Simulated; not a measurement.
# AlH2O+ (singlet): trial inputs and their diagnosis

3 inputs are run for AlH2O+ (singlet) as typed; the log has to tell whether the result can be used and what must change.

Program: an electronic-structure code, Gaussian basis. Level of theory: the settings change from run to run. These are calculated values, not measurements.

36 further runs of the same task are left out: 16 for a known fault of the program, 7 that didn't finish, 13 set aside as unsound or not needed.

### 1 The system

The geometry is a PBE0/def2-TZVP stationary point (not a proven minimum) of the parent state, kept for this charge and spin.

4 atoms, charge 1, spin multiplicity 1.

Atoms are counted from 1 here; the program's logs count them from 0.

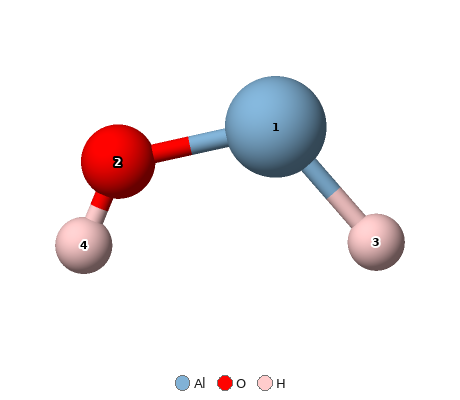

The structure; aluminium light blue, oxygen red, hydrogen pink; atoms are numbered from 1 in the order of the file.

### 2 Input 1

Input file in.yaml:

```yaml
crystal:
  periodic: [false, false, false]
  atoms:
    - {symbol: Al, position_ang: [0.000000, -0.079020, 0.634433]}
    - {symbol: O, position_ang: [0.000000, 0.000201, -1.063260]}
    - {symbol: H, position_ang: [0.000000, 1.302005, 1.467317]}
    - {symbol: H, position_ang: [0.000000, 0.810086, -1.572931]}
basis:
  gaussian: {orbitals: 6-31G, point_charges: [{charge: 0.50, position_ang: [3.804, 0.413, 0.855]}]}
total_charge: 1
correlation: {method: sc_nevpt2, electrons: outside_noble_gas, active_space: {window: {electrons: 8, orbitals: 4}, states: [{multiplicity: 1, weights: [1, 1, 1, 1]}], root: 3}}
```

Run with:

```bash
$ dft run in.yaml --threads 1 --pin off --events-out ev --progress --plain --max-ram 2393MiB
```

The program printed:

```text
Functional definition: HF
  name "HF"
  cite "Fock, Z. Phys. 61, 126 (1930) doi:10.1007/BF01340294"
  parent pbe
  exchange = exact_x
  correlation = 0
513 factors; integrals over basis functions are off by at most 1.9e-7 eV
mean field evaluation 1: about -8630.7036 eV, gradient 7.0e1 eV
mean field evaluation 2: about -8630.7112 eV, gradient 7.0e1 eV
mean field evaluation 4: about -8640.3314 eV, gradient 3.8e0 eV
mean field evaluation 8: about -8640.3913 eV, gradient 1.3e-3 eV
mean field -8640.39133576 eV, -317.5285249215 hartree, gradient 3.0e-6 eV, S^2 0.000000; 0 other end points of the search recorded, 0 dependent functions left out
reference -8640.39133576 eV, -317.5285249215 hartree; 11, 11 occupied and 15, 15 virtual orbitals, 513 factors
Error: 4 states are sought, and the space of determinants holds 1 states of this symmetry and spin
```

Wall time 0.36 s (1 thread of AMD EPYC, shared host).

What is wrong: The run stopped with an error. It says: «4 states are sought, and the space of determinants holds 1 states of this symmetry and spin». Cure: ask for fewer states or enlarge the space.

### 3 Input 2

Input file in.yaml:

```yaml
crystal:
  periodic: [false, false, false]
  atoms:
    - {symbol: Al, position_ang: [0.000000, -0.079020, 0.634433]}
    - {symbol: O, position_ang: [0.000000, 0.000201, -1.063260]}
    - {symbol: H, position_ang: [0.000000, 1.302005, 1.467317]}
    - {symbol: H, position_ang: [0.000000, 0.810086, -1.572931]}
basis:
  gaussian: {orbitals: def2-SVP}
total_charge: 1
correlation: {method: fic_mrcisd_q, electrons: outside_noble_gas, active_space: {window: {electrons: 2, orbitals: 2}, states: [{multiplicity: 1, irrep: E1u, weights: [1]}]}}
scf: {lower_state_search: off}
```

Same command.

The program printed:

```text
Functional definition: HF
  name "HF"
  cite "Fock, Z. Phys. 61, 126 (1930) doi:10.1007/BF01340294"
  parent pbe
  exchange = exact_x
  correlation = 0
these checks for a lower state are left out or cut short: stability, starts, cluster_reference, orbital_swaps, neighbouring_geometries, increment
the irreps are read with x along [0.000, 1.000, 0.000], y along [0.000, 0.000, 1.000] and z along [1.000, 0.000, 0.000] of the geometry given
693 factors; integrals over basis functions are off by at most 2.3e-7 eV
mean field evaluation 1: about -8630.8210 eV, gradient 7.0e1 eV
mean field evaluation 2: about -8630.8221 eV, gradient 7.0e1 eV
mean field evaluation 4: about -8640.3192 eV, gradient 3.5e0 eV
mean field evaluation 8: about -8640.3649 eV, gradient 1.5e-1 eV
mean field -8640.36508474 eV, -317.5275602143 hartree, gradient 1.4e-6 eV, S^2 0.000000; 0 other end points of the search recorded, 0 dependent functions left out
reference -8640.36508474 eV, -317.5275602143 hartree; 11, 11 occupied and 31, 31 virtual orbitals, 693 factors
Error: the irrep E1u is not accepted for these orbitals, which take A', A'', or 1 to 2
```

Run time: 0.4 s. Hardware: 1 thread of AMD EPYC, shared host.

**Diagnosis.** The run stopped with an error. The symmetry label isn't in the molecule's group. Fix: name an irrep that the log lists.

### 4 Input 3

Input file in.yaml:

```yaml
crystal:
  periodic: [false, false, false]
  atoms:
    - {symbol: Al, position_ang: [0.000000, -0.079020, 0.634433]}
    - {symbol: O, position_ang: [0.000000, 0.000201, -1.063260]}
    - {symbol: H, position_ang: [0.000000, 1.302005, 1.467317]}
    - {symbol: H, position_ang: [0.000000, 0.810086, -1.572931]}
basis:
  gaussian: {orbitals: STO-3G}
total_charge: 1
magnetization: {spin_polarized: false, initial_magnetization: 4}
correlation: {method: ccsdtq, electrons: outside_noble_gas}
```

The command is unchanged.

The program printed, cut to the lines that bear on the results:

```text
Functional definition: HF
  name "HF"
  cite "Fock, Z. Phys. 61, 126 (1930) doi:10.1007/BF01340294"
  parent pbe
[...]
265 factors; integrals over basis functions are off by at most 2.5e-8 eV
[...]
mean field -8530.84272183 eV, -313.5026876145 hartree, gradient 9.0e-7 eV, S^2 6.000000; 6 other end points of the search recorded, 0 dependent functions left out
[...]
determinant -8530.84272183 eV, -313.5026876145 hartree, with singles and doubles -8531.77540353 eV, -313.5369630347 hartree
determinant -8529.91126165 eV, -313.4684570840 hartree, with singles and doubles -8530.72459573 eV, -313.4983465603 hartree
6 core orbitals not correlated: weight in the atoms' cores, before any rotation towards them, 1.000 or more for the frozen orbitals, at most 0.000 for the correlated occupied ones
reference -8530.84272183 eV, -313.5026876145 hartree; 7, 3 occupied and 3, 7 virtual orbitals, 265 factors
second order -0.64309797 eV of doubles, -0.02336998 eV of singles
cycle   1  -0.82493990 eV  change   -1.6e-1 eV  update   3.6e-2
[...]
cycle  18  -0.94574032 eV  change    5.3e-7 eV  update   7.7e-7
Total energy: -8531.78846216 eV, -313.5374429304 hartree
```

Run time: 11 s. Hardware: 1 thread of AMD EPYC, shared host.

**Diagnosis.** The run converged, which proves nothing about the input. Far too many unpaired electrons are asked for. Its energy belongs to the state of multiplicity 5, not to the singlet that was meant. Fix: set initial_magnetization to that of the wanted state.

### 5 Summary

```csv
input,level,ended,cause,time
1,"NEVPT2(8,4)/6-31G",stopped by an error,"4 states are sought, and the space of determinants holds 1 states of this symmetry and spin",0.36 s
2,"MRCISD+Q(2,2)/def2-SVP",stopped by an error,the symmetry label isn't in the molecule's group,0.4 s
3,CCSDTQ on ROHF/STO-3G,converged,far too many unpaired electrons are asked for,11 s
```

2 stopped by an error, 1 converged. The input that converges on a wrong geometry or spin is the dangerous one: no error points at it, so geometry and ⟨S²⟩ have to be checked.
